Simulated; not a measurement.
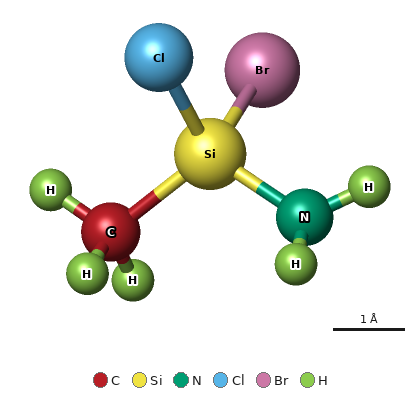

**Figure 1.** The input geometry (ball-and-stick view, seen at a tilt).

**Single-point calculation, with input and output: CH₅BrClNSi (charge −1)**

- system: CH₅BrClNSi, charge −1, multiplicity 2
- method: UKS wB97M-V/x2c-TZVPPall

The geometry comes from this level: PBE0-D4/def2-TZVP.

The input
```yaml
crystal:
  periodic: [false, false, false]
  atoms:
    - {symbol: C, position_ang: [-1.391407, 0.281051, 0.118866]}
    - {symbol: Si, position_ang: [0.452253, 0.282610, 0.212193]}
    - {symbol: N, position_ang: [1.126307, -0.970734, -0.714118]}
    - {symbol: Cl, position_ang: [0.971676, 0.209204, 2.210659]}
    - {symbol: Br, position_ang: [1.303920, 2.165457, -0.593819]}
    - {symbol: H, position_ang: [-1.715031, 0.408252, -0.915745]}
    - {symbol: H, position_ang: [-1.804586, 1.088810, 0.724661]}
    - {symbol: H, position_ang: [-1.785358, -0.665442, 0.498970]}
    - {symbol: H, position_ang: [2.097626, -0.928957, -0.978729]}
    - {symbol: H, position_ang: [0.827500, -1.921450, -0.560037]}
basis:
  gaussian: {orbitals: x2c-TZVPPall}
total_charge: -1
magnetization: {spin_polarized: true, initial_magnetization: 1}
hamiltonian: {xc: {name: wB97M-V}, pseudopotentials: {relativity: scalar}}
scf: {lower_state_search: off}
```

Run on 4 threads of Arm Neoverse V1, 23 GiB of memory available, shared host.

Launched with:
```bash
dft run in.yaml --threads 4 --pin off --events-out ev --progress --plain --max-ram 10444MiB
```

The program's output
```
Functional definition: wB97M-V
  name "wB97M-V"
  cite "Mardirossian & Head-Gordon, J. Chem. Phys. 144, 214110 (2016) doi:10.1063/1.4952647"
  cite "Becke, J. Chem. Phys. 107, 8554 (1997) doi:10.1063/1.475007"
  cite "Vydrov & Van Voorhis, J. Chem. Phys. 133, 244103 (2010) doi:10.1063/1.3521275"
  # Of w^i u^j: cxij and so on, Table III.
  parameter omega = 0.3/bohr
  parameter cx = 0.15
  parameter cx01 = 1.007
  parameter cx10 = 0.259
  parameter css00 = 0.443
  parameter css04 = -1.437
  parameter css10 = -4.535
  parameter css20 = -3.390
  parameter css43 = 4.278
  parameter cos00 = 1.000
  parameter cos10 = 1.358
  parameter cos20 = 2.924
  parameter cos21 = -8.812
  parameter cos60 = -1.390
  parameter cos61 = 9.142
  parameter b = 6.0
  parameter c = 0.01
  gx(w, u) = 1 - cx + cx01*u + cx10*w
  gss(w, u) = css00 + css04*u^4 + css10*w + css20*w^2 + css43*w^4*u^3
  gos(w, u) = cos00 + cos10*w + (cos20 + cos21*u)*w^2 + (cos60 + cos61*u)*w^6
  exchange = spin_sum(e_x_unif_sr(omega)*gx(b97_w, b97_u_x)) + cx*exact_x_sr(omega) + exact_x_lr(omega)
  correlation = spin_sum(e_c_pw_mod_same_spin*gss(b97_w, b97_u_same))
      + integral(e_c_pw_mod_opposite_spin*gos(b97_w_opposite, b97_u_opposite)) + vv10(b, c)
these checks for a lower state are left out or cut short: stability, starts, cluster_reference, orbital_swaps, neighbouring_geometries, increment
1636 factors; their error is unknown
317 factors; integrals over basis functions are off by at most 2.7e-5 eV
mean field evaluation 1: about -93975.4668 eV, gradient 3.6e1 eV
mean field evaluation 2: about -93976.1491 eV, gradient 3.4e1 eV
mean field evaluation 4: about -93980.7769 eV, gradient 1.6e0 eV
mean field evaluation 8: about -93980.8204 eV, gradient 1.7e-1 eV
mean field evaluation 16: about -93980.9946 eV, gradient 1.6e-2 eV
mean field evaluation 32: about -93980.9947 eV, gradient 2.1e-4 eV
mean field -93980.99465955 eV, -3453.7378511322 hartree, gradient 7.0e-6 eV, S^2 0.750868; 0 other end points of the search recorded, 0 dependent functions left out
reference -93980.99470558 eV, -3453.7378528238 hartree; 43, 42 occupied and 221, 222 virtual orbitals, 1636 factors
Total energy: -93980.99470558 eV, -3453.7378528238 hartree
Relativity: scalar
Checks for a lower state left out: stability, starts, cluster_reference, orbital_swaps, neighbouring_geometries, increment
```

Results in brief

- outcome: converged
- total energy: −93980.9947 eV
- ⟨S²⟩: 0.751
- wall time: 30 s (CPU time 1.9 min)
- peak memory: 1.2 GiB
